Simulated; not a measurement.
## Magnetic state of FeSi (Fersilicite) from several starts

Does FeSi (Fersilicite) prefer parallel or opposed moments?

Calculated with an electronic-structure code; PBE; plane-wave spin-polarised DFT, collinear, PAW, self-consistent single point; PAW set soft_1.

The database entry behind the starting cell differs from later determinations by our own check (about 0.5 % short), so it need not match the best structure at ambient conditions.

## (1) Starting point

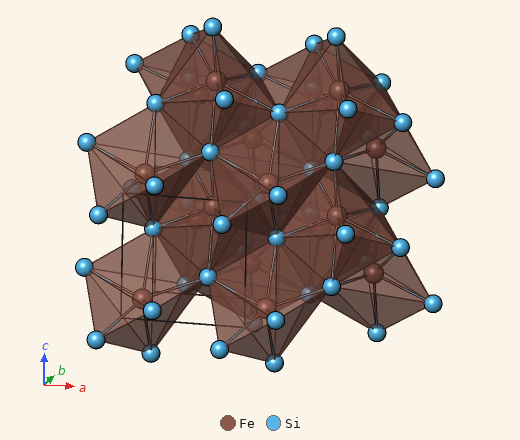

The starting structure, seen slightly off an axis (iron brown, silicon blue). 2×1×2 cells are drawn. Some periodic images of atoms are drawn too.

## (2) Order 1, typed as ferro ++++

The first start has every moment pointing the same way.

File input.yaml:

```yaml
crystal:
  lattice:
    - [4.467, 0.0, 0.0]
    - [0.0, 4.467, 0.0]
    - [0.0, 0.0, 4.467]
  atoms:
    - { symbol: Fe, position: [0.134, 0.134, 0.134], spin: 2.8 }
    - { symbol: Fe, position: [0.366, 0.866, 0.634], spin: 2.8 }
    - { symbol: Fe, position: [0.634, 0.366, 0.866], spin: 2.8 }
    - { symbol: Fe, position: [0.866, 0.634, 0.366], spin: 2.8 }
    - { symbol: Si, position: [0.8445, 0.8445, 0.8445] }
    - { symbol: Si, position: [0.6555, 0.1555, 0.3445] }
    - { symbol: Si, position: [0.3445, 0.6555, 0.1555] }
    - { symbol: Si, position: [0.1555, 0.3445, 0.6555] }
magnetization:
  spin_polarized: true
kpoints:
  mp_grid: { grid: [8, 8, 8] }
hamiltonian:
  xc: pbe
  pseudopotentials: { kind: paw, paw: { folder: soft_1 } }
scf:
  occupations: { method: fermi_dirac, width: 0.05 }
  lower_state_search: "off"
checkpoint:
  write: ground.run
  compress: false
  write_wavefunctions: false
  write_every: 100000
```

Launch:

```bash
$ dft run input.yaml --threads 4 --pin off --max-ram 15360MiB --backend cpu --events-out ev --progress --plain --runs-dir out
```

Numbers of over 12 decimals in the logs are rounded to 6 here.

Log:

```text
Engine: dft, aarch64-unknown-linux-gnu
Pseudopotentials: kind: paw
Pseudopotential: Fe, paw, valence charge 16, recommended cutoff 420 eV (normal), soft_1/Fe.paw
Pseudopotential: Si, paw, valence charge 4, recommended cutoff 420 eV (normal), soft_1/Si.paw
Functional definition: PBE
  parameter kappa = 0.804
  parameter beta = 0.066725
  exchange = pbe_x(kappa = kappa, mu = beta*pi^2/3)
  correlation = pbe_c(beta = beta)
Crystal: 8 atoms, lattice volume = 89.135 Å³
Basis set: ecut = 420 eV, 1743 PW (Γ)
Bands: 55, of which v1, the nominal top of the filled ones, is band 40 counted from 1 (39 counted from 0)
Symmetry: 12 space group operations
Space group: P213 (ITA 198), of the structure as read, at distance tolerance 4.5e-5 Å
Magnetic group: BNS 198.9 (UNI 1511), of the structure as read, at distance tolerance 4.5e-5 Å
k-points: 45 of 512 (time reversal used)
Non-local potential: Fe, projectors of the file, l = 0: 3, l = 1: 2, l = 2: 3, l = 3: 1
Non-local potential: Si, projectors of the file, l = 0: 2, l = 1: 2, l = 2: 1
PAW form: soft (Blöchl's): semilocal exchange-correlation on the pseudo side does not see the compensation charge
PAW one-centre angular grid: Fe, 590 points (default); XC on 64 Gauss nodes
PAW one-centre angular grid: Si, 110 points (default); XC on 64 Gauss nodes
Initial density: superposition of atomic densities (chi_scale 0.1, normalization cell)
Starting moments: Σ|m| = 11.2 μB on 4 of 8 sites
Initial wavefunctions: pseudopotential atomic-orbital guess
Functional: x = pbe(κ = 0.804, μ = 0.219515), c = pbe(β = 0.066725)
SCF iter   1: F=—  HF=-20468.348305 eV  |F-HF|=—  |Δ(HF+E_count)|=         —  Δρ=1.03e-1 (↑8.81e-2 ↓1.03e-1)  dr2=3.46e0  dr2_m=7.03e0  M=5.281 μB ∫|m|=6.790 μB  β_m=0.30  ethr=3.10e-3  ⟨swp⟩=7.4  Hψ=20151  notcnv=0  defer=7
preconditioner: auto → Kerker (q_TF=auto, 2.680 Å⁻¹)  [metal: Δε(μ)=0.009 eV  Ē_g=8.024 eV  σ=0.050 eV  W_gap=0.05  n_scr=26 (ndim 8)  ℏωp=27.2 eV  f_vac=0.000  D(μ)=6.30/eV (n_scr^D=80)]
spin=Collinear: Kerker preconditioning applied to the charge; magnetization (m = ρ↑ − ρ↓) channel mixes plain (no charge-response kernel on spin).
SCF iter   2: F=—  HF=-20468.634909 eV  |F-HF|=—  |Δ(HF+E_count)|=   2.87e-1  Δρ=8.27e-2 (↑8.27e-2 ↓7.09e-2)  dr2=1.60e0  dr2_m=4.51e0  M=4.886 μB ∫|m|=6.429 μB  β_m=0.30  ethr=3.10e-3  ⟨swp⟩=2.0  Hψ=6510  notcnv=0  defer=465
SCF iter   3: F=—  HF=-20468.656328 eV  |F-HF|=—  |Δ(HF+E_count)|=   2.14e-2  Δρ=5.97e-2 (↑5.95e-2 ↓5.97e-2)  dr2=6.95e-1  dr2_m=2.79e0  M=4.620 μB ∫|m|=6.129 μB  β_m=0.30  ethr=2.00e-3  ⟨swp⟩=2.2  Hψ=5652  notcnv=0  defer=465
SCF iter   4: F=—  HF=-20468.693796 eV  |F-HF|=—  |Δ(HF+E_count)|=   3.75e-2  Δρ=4.60e-2 (↑4.60e-2 ↓4.53e-2)  dr2=1.13e-2  dr2_m=1.70e0  M=4.432 μB ∫|m|=5.902 μB  β_m=0.30  ethr=8.69e-4  ⟨swp⟩=2.4  Hψ=7597  notcnv=0  defer=465
SCF iter   5: F=—  HF=-20468.851145 eV  |F-HF|=—  |Δ(HF+E_count)|=   1.57e-1  Δρ=3.75e-2 (↑3.68e-2 ↓3.75e-2)  dr2=4.51e-3  dr2_m=1.13e0  M=4.253 μB ∫|m|=5.647 μB  β_m=0.30  ethr=1.41e-5  ⟨swp⟩=3.0  Hψ=10019  notcnv=0  defer=465
SCF iter   6: F=—  HF=-20468.951838 eV  |F-HF|=—  |Δ(HF+E_count)|=   1.01e-1  Δρ=2.95e-2 (↑2.95e-2 ↓2.91e-2)  dr2=7.34e-4  dr2_m=7.00e-1  M=4.169 μB ∫|m|=5.477 μB  β_m=0.30  ethr=5.63e-6  ⟨swp⟩=2.0  Hψ=8911  notcnv=0  defer=464
SCF iter   7: F=—  HF=-20469.014340 eV  |F-HF|=—  |Δ(HF+E_count)|=   6.25e-2  Δρ=2.33e-2 (↑2.33e-2 ↓2.33e-2)  dr2=4.05e-4  dr2_m=4.44e-1  M=4.099 μB ∫|m|=5.327 μB  β_m=0.30  ethr=9.17e-7  ⟨swp⟩=2.0  Hψ=8476  notcnv=0  defer=464
SCF iter   8: F=—  HF=-20469.052993 eV  |F-HF|=—  |Δ(HF+E_count)|=   3.87e-2  Δρ=1.88e-2 (↑1.86e-2 ↓1.88e-2)  dr2=2.57e-4  dr2_m=2.85e-1  M=4.041 μB ∫|m|=5.201 μB  β_m=0.30  ethr=5.06e-7  ⟨swp⟩=2.0  Hψ=8206  notcnv=0  defer=464
SCF iter   9: F=—  HF=-20469.077504 eV  |F-HF|=—  |Δ(HF+E_count)|=   2.45e-2  Δρ=1.53e-2 (↑1.51e-2 ↓1.53e-2)  dr2=2.95e-4  dr2_m=1.88e-1  M=3.986 μB ∫|m|=5.090 μB  β_m=0.30  ethr=3.21e-7  ⟨swp⟩=2.0  Hψ=8189  notcnv=0  defer=464
Mixer restart at iter 9: flushing history
spin-set hold released at iteration 9 (site moments contracting): the magnetisation degrees of freedom join the quasi-Newton model from the next iteration; the mixer history was flushed
[...]
SCF iter  40: F=—  HF=-20469.141635 eV  |F-HF|=—  |Δ(HF+E_count)|=   5.33e-3  Δρ=5.23e-3 (↑5.23e-3 ↓4.74e-3)  dr2=1.13e-3  dr2_m=1.94e-2  M=3.343 μB ∫|m|=4.155 μB  ethr=3.21e-7  ⟨swp⟩=1.0  Hψ=13309  notcnv=0
Mixer restart at iter 40: flushing history
iteration 40: the SCF's residuals had fallen too slowly under its mixing. It goes on by minimising its free energy, and can end on another state than longer mixing would; under `scf.algorithm: density_mixing` no SCF does so, but by `scf.convergence.dm_fallback`
SCF iter  41: F=—  HF=-20469.222526 eV  |F-HF|=—  |Δ(HF+E_count)|=   8.09e-2  Δρ=5.59e-3 (↑3.24e-3 ↓5.59e-3)  dr2=4.70e-3  dr2_m=1.55e-2  M=0.621 μB ∫|m|=0.945 μB  ethr=3.21e-7  ⟨swp⟩=6.4  Hψ=39351  notcnv=0
SCF iter  42: F=—  HF=-20469.240650 eV  |F-HF|=—  |Δ(HF+E_count)|=   1.81e-2  Δρ=2.17e-3 (↑2.17e-3 ↓7.85e-4)  dr2=5.30e-3  dr2_m=4.98e-4  M=0.061 μB ∫|m|=0.102 μB  ethr=3.21e-7  ⟨swp⟩=5.1  Hψ=25863  notcnv=0
SCF iter  43: F=—  HF=-20469.239749 eV  |F-HF|=—  |Δ(HF+E_count)|=   9.01e-4  Δρ=5.68e-4 (↑5.68e-4 ↓5.39e-4)  dr2=1.05e-4  dr2_m=2.25e-4  M=0.047 μB ∫|m|=0.078 μB  ethr=3.21e-7  ⟨swp⟩=4.1  Hψ=22419  notcnv=0
SCF iter  44: F=—  HF=-20469.239874 eV  |F-HF|=—  |Δ(HF+E_count)|=   1.26e-4  Δρ=1.46e-4 (↑1.46e-4 ↓8.71e-5)  dr2=4.00e-6  dr2_m=1.03e-5  M=0.010 μB ∫|m|=0.018 μB  ethr=1.31e-7  ⟨swp⟩=3.3  Hψ=19220  notcnv=0
SCF iter  45: F=—  HF=-20469.239883 eV  |F-HF|=—  |Δ(HF+E_count)|=   8.77e-6  Δρ=1.43e-5 (↑1.43e-5 ↓8.36e-6)  dr2=8.04e-8  dr2_m=9.78e-8  M=0.001 μB ∫|m|=0.002 μB  ethr=1.25e-10  ⟨swp⟩=3.4  Hψ=16024  notcnv=0
SCF iter  46: F=—  HF=-20469.239883 eV  |F-HF|=—  |Δ(HF+E_count)|=   8.13e-8  Δρ=1.94e-6 (↑1.55e-6 ↓1.94e-6)  dr2=1.05e-9  dr2_m=2.05e-9  M=0.000 μB ∫|m|=0.000 μB  ethr=1.01e-10  ⟨swp⟩=1.0  Hψ=12230  notcnv=0
SCF iter  47: F=-20469.239883 eV  HF=-20469.239883 eV  |F-HF|=1.82e-11  |Δ(HF+E_count)|=   1.15e-9  Δρ=2.31e-7 (↑2.31e-7 ↓1.18e-7)  dr2=2.44e-11  dr2_m=2.15e-11  M=0.000 μB ∫|m|=0.000 μB  ethr=1.31e-12  ⟨swp⟩=1.0  Hψ=12403  notcnv=0
SCF iter  48: F=-20469.239883 eV  HF=-20469.239883 eV  |F-HF|=2.55e-11  |Δ(HF+E_count)|=    0.00e0  Δρ=2.31e-7 (↑2.31e-7 ↓1.18e-7)  dr2=2.45e-11  dr2_m=2.15e-11  M=0.000 μB ∫|m|=0.000 μB  ethr=1.00e-12  ⟨swp⟩=1.0  Hψ=13852  notcnv=0
WARN: the starting moments were not kept: the SCF closed with an absolute magnetisation of 2.4e-5 μB, where they sum to 11.2 μB in size (4 sites). That is at most 0.1 of that sum. Measured as dr2_m measures the in/out step, that magnetisation stands 1.7e-10 eV from none, at or under the dr2_threshold of 1.0e-7 eV: it is no larger than a step whose dr2_m would equal this threshold. The system may hold no moment; this  [...]
SCF 1 converged in 48 iterations: F = -20469.239883 eV  dr2 = 2.45e-11
  greatest PAW one-centre occupation: 1.000 electrons in one spin orbital (limit 2), on the Fe atom at site 3 (counted from 0), in its partial waves of l = 0
SCF converged after 48 iterations
Magnetization: 0.0000 μB (40.0000 up, 40.0000 down)
Absolute magnetization: 0.0000 μB (∫|ρ↑−ρ↓|, with the PAW one-centre terms)
Spin contamination: 0.0000 ħ² per cell (⟨S²⟩ above its minimum at these occupations)
Per-site moments (μB) at R_I (Å): [(4.726811732169027e-6, 0.923951), (4.726811732455683e-6, 0.923951), (4.7268117324038806e-6, 0.923951), (4.7268117323448e-6, 0.923951), (-4.1940697723666404e-7, 0.923951), (-4.1940697705242617e-7, 0.923951), (-4.1940697717559116e-7, 0.923951), (-4.1940697703793587e-7, 0.923951)]
Free energy (F): -20469.239883 eV
Harris-Foulkes:  -20469.239883 eV  (|F-HF|=2.55e-11)
Internal energy: -20469.200109 eV  (E = F + TS)
E sigma→0 (E₀):  -20469.219996 eV
Entropy (-TS):   -0.039775 eV (-4.972 meV/atom)
Fermi energy:    16.439384 eV
--- Per-component energies (eV) ---
  E_band       = -822.463207
  E_kinetic    = 1522.684747
  E_local      = -10761.424312  (includes V_loc(G=0)·N_el)
  E_nonlocal   = 1236.960162
  E_hartree    = 4631.849776
  E_xc         = -682.900230
  E_vxc        = -779.396353  (∫ρ·V_xc dr)
  E_paw        = -7570.873337  (= ΣΔE_a)
  E_vpaw       = -1304.983639  (= ΣTr[D̂ρ^β])
  E_aug_tail   = -0.003917  (compensation charges beyond the density's cutoff)
  E_ewald      = -8845.492998
  E_smearing   = -0.039775  (= −TS)
  E_closure    = 0.000000  (closes the sum)
  Σ components = -20469.239883   (vs F -20469.239883, Δ=0.00e0)
--- Band table (eV; the first three rows and the last of 90) ---
  k-point 0 ↑: bands = [... 36 lower, 16.0925, 16.0925, 16.3363, 16.3363, 16.9948, 16.9948, 16.9948, 19.3062, ... 11 higher]
  k-point 1 ↑: bands = [... 36 lower, 15.9755, 16.2708, 16.3002, 16.3314, 16.7914, 16.9509, 17.2777, 18.9006, ... 11 higher]
  k-point 2 ↑: bands = [... 36 lower, 15.9207, 16.2079, 16.3212, 16.3631, 16.6475, 16.8289, 17.7005, 18.6160, ... 11 higher]
  k-point 44 ↓: bands = [... 36 lower, 15.6777, 15.6777, 15.6777, 15.6777, 16.8470, 16.8470, 16.8470, 16.8470, ... 11 higher]
```

Wall time 2.2 min (4 threads of Arm Neoverse V1, shared host); peak memory 1.3 GiB; 8.8 min of CPU time.

Reading the cycles: dr2 is the Hartree energy of the density residual (eV), the measure of convergence; HF is the Harris–Foulkes estimate of the energy, which meets the free energy F at convergence.

The site moment vanishes on all atoms.

The run ends non-magnetic by the rule used here (no moment over 0.15 μB; the largest is 0.000).

## (3) Start 2: antiferro ++−−

Now an order with opposed moments, at the same cutoff and smearing.

input.yaml, the sections that differ from step 2:

```yaml
crystal:
  lattice:
    - [4.467, 0.0, 0.0]
    - [0.0, 4.467, 0.0]
    - [0.0, 0.0, 4.467]
  atoms:
    - { symbol: Fe, position: [0.134, 0.134, 0.134], spin: 2.8 }
    - { symbol: Fe, position: [0.366, 0.866, 0.634], spin: 2.8 }
    - { symbol: Fe, position: [0.634, 0.366, 0.866], spin: -2.8 }
    - { symbol: Fe, position: [0.866, 0.634, 0.366], spin: -2.8 }
    - { symbol: Si, position: [0.8445, 0.8445, 0.8445] }
    - { symbol: Si, position: [0.6555, 0.1555, 0.3445] }
    - { symbol: Si, position: [0.3445, 0.6555, 0.1555] }
    - { symbol: Si, position: [0.1555, 0.3445, 0.6555] }
output:
  write_density: true
  write_potential: true
  elf: true
  volumetric_format: npy
# magnetization, kpoints, hamiltonian, scf, checkpoint: as in step 2
```

Log:

```text
[...]
Crystal: 8 atoms, lattice volume = 89.135 Å³
Basis set: ecut = 420 eV, 1743 PW (Γ)
Bands: 55, of which v1, the nominal top of the filled ones, is band 40 counted from 1 (39 counted from 0)
Symmetry: 2 space group operations
[...]
k-points: 170 of 512 (time reversal used)
[...]
Starting moments: Σ|m| = 11.2 μB on 4 of 8 sites
Starting magnetic order: altermagnet, d-wave, planar spin-momentum locking; spin-degenerate planes through Γ normal to [0 1 0], [1 0 0] of the run's lattice
[...]
SCF iter   1: F=—  HF=-20468.162102 eV  |F-HF|=—  |Δ(HF+E_count)|=         —  Δρ=9.41e-2 (↑9.41e-2 ↓9.41e-2)  dr2=3.28e0  dr2_m=6.68e0  M=-0.000 μB ∫|m|=6.670 μB  β_m=0.30  ethr=3.10e-3  ⟨swp⟩=6.0  Hψ=73497  notcnv=0  defer=219
[...]
SCF iter  29: F=-20469.239883 eV  HF=-20469.239883 eV  |F-HF|=8.22e-10  |Δ(HF+E_count)|=  5.86e-10  Δρ=5.71e-7 (↑4.09e-7 ↓5.71e-7)  dr2=8.25e-10  dr2_m=2.72e-11  M=-0.000 μB ∫|m|=0.000 μB  ethr=3.28e-12  ⟨swp⟩=1.0  Hψ=43284  notcnv=0
[...]
SCF 1 converged in 29 iterations: F = -20469.239883 eV  dr2 = 8.25e-10
[...]
SCF converged after 29 iterations
Magnetization: -0.0000 μB (40.0000 up, 40.0000 down)
Absolute magnetization: 0.0000 μB (∫|ρ↑−ρ↓|, with the PAW one-centre terms)
[...]
Per-site moments (μB) at R_I (Å): [(2.097039753673725e-6, 0.923951), (2.0970397535313307e-6, 0.923951), (-8.256555949599125e-6, 0.923951), (-8.256555949982089e-6, 0.923951), (2.433887220724147e-7, 0.923951), (2.4338872175323615e-7, 0.923951), (3.687420456391156e-7, 0.923951), (3.687420456124395e-7, 0.923951)]
Free energy (F): -20469.239883 eV
[...]
Internal energy: -20469.200109 eV  (E = F + TS)
E sigma→0 (E₀):  -20469.219996 eV
Entropy (-TS):   -0.039774 eV (-4.972 meV/atom)
Fermi energy:    16.439386 eV
[...]
--- Band table (eV; the first three rows and the last of 340) ---
  k-point 0 ↑: bands = [... 36 lower, 16.0925, 16.0925, 16.3363, 16.3363, 16.9948, 16.9948, 16.9948, 19.3062, ... 11 higher]
  k-point 1 ↑: bands = [... 36 lower, 15.9755, 16.2708, 16.3002, 16.3314, 16.7914, 16.9509, 17.2777, 18.9006, ... 11 higher]
  k-point 2 ↑: bands = [... 36 lower, 15.9207, 16.2079, 16.3212, 16.3631, 16.6475, 16.8289, 17.7005, 18.6160, ... 11 higher]
  k-point 169 ↓: bands = [... 36 lower, 15.6777, 15.6777, 15.6777, 15.6777, 16.8470, 16.8470, 16.8470, 16.8470, ... 11 higher]
```

Run time: 2.4 min. Hardware: 4 threads; peak memory 1.3 GiB.

The site moment vanishes on all atoms.

The run ends non-magnetic by the rule used here (no moment over 0.15 μB; the largest is 0.000).

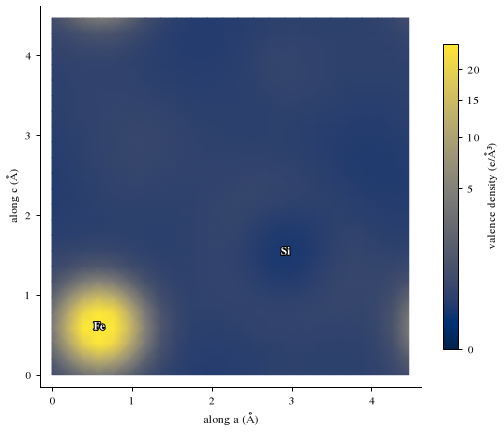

Valence density in the ac plane at fractional y = 0.134, with atoms of Fe and Si within 0.2 Å of it. It is the smooth field of the valence electrons, not physical close to the nuclei. The colour scale is stretched toward low values.

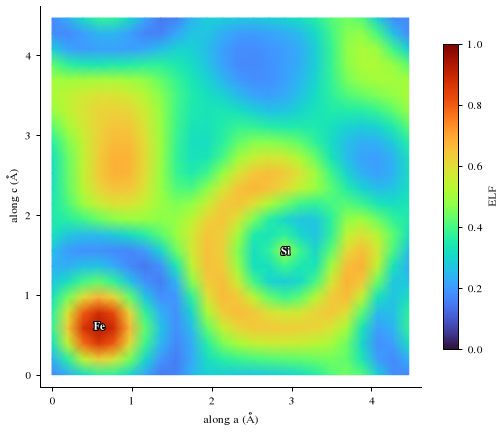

ELF in the ac plane at fractional y = 0.134, with atoms of Fe and Si within 0.2 Å of it. It is the smooth field of the valence electrons, not physical close to the nuclei.

## (4) Run 3 (ferri +++−)

A self-consistent run from these starting moments shows which magnetic state they lead to.

Edit input.yaml of step 3 so:

```diff
@@ -8,3 +8,3 @@
     - { symbol: Fe, position: [0.366, 0.866, 0.634], spin: 2.8 }
-    - { symbol: Fe, position: [0.634, 0.366, 0.866], spin: -2.8 }
+    - { symbol: Fe, position: [0.634, 0.366, 0.866], spin: 2.8 }
     - { symbol: Fe, position: [0.866, 0.634, 0.366], spin: -2.8 }
@@ -29,6 +29 @@
   write_every: 100000
-output:
-  write_density: true
-  write_potential: true
-  elf: true
-  volumetric_format: npy
```

Log:

```text
[...]
Crystal: 8 atoms, lattice volume = 89.135 Å³
Basis set: ecut = 420 eV, 1743 PW (Γ)
Bands: 55, of which v1, the nominal top of the filled ones, is band 40 counted from 1 (39 counted from 0)
Symmetry: 3 space group operations
[...]
k-points: 90 of 512 (time reversal used)
[...]
Starting moments: Σ|m| = 11.2 μB on 4 of 8 sites
[...]
Free energy (F): -20469.239883 eV
[...]
Internal energy: -20469.200109 eV  (E = F + TS)
E sigma→0 (E₀):  -20469.219996 eV
Entropy (-TS):   -0.039774 eV (-4.972 meV/atom)
Fermi energy:    16.439389 eV
[...]
[key lines of the parts left out:]
SCF converged after 33 iterations
Magnetization: 0.0000 μB (40.0000 up, 40.0000 down)
```

Run time: 78 s. Hardware: 4 threads; peak memory 0.8 GiB.

The site moment vanishes on all atoms.

The run ends non-magnetic by the rule used here (no moment over 0.15 μB; the largest is 0.000).

## (5) What came out

- lowest state found: non-magnetic
- starts that kept a moment: 0 of 3

What this shows: None of the 3 starts keeps a moment, so these runs find no magnetism at this level; orders in larger cells may still exist. The runs' energies spread over under 0.001 meV an atom.

To bear in mind: Only 1 distinct collinear end states were compared; further patterns, canted and longer-period orders are not in the ranking. The cell is a database entry; whether it is the phase that this substance takes at low temperature was not checked, so the results belong to this structure alone. The program's own search for lower states was off in the run that this rests on.

[Logs and program files are shortened in this print: banners, set-up blocks, solver, clock and traceback lines can be left out without a mark of their own.]

[Logs are printed without paths, hosts, clocks, repeated set-up lines and the standing remarks that a program may print on its own settings, such as how far it seeks lower states.]

[Hosts, paths, dates, database ids (printed as entryN), source tags and the programs' standing remarks are cut or masked in the printed files.]

[Where a cell is said to come from a database of computed structures, the database is the Materials Project.]
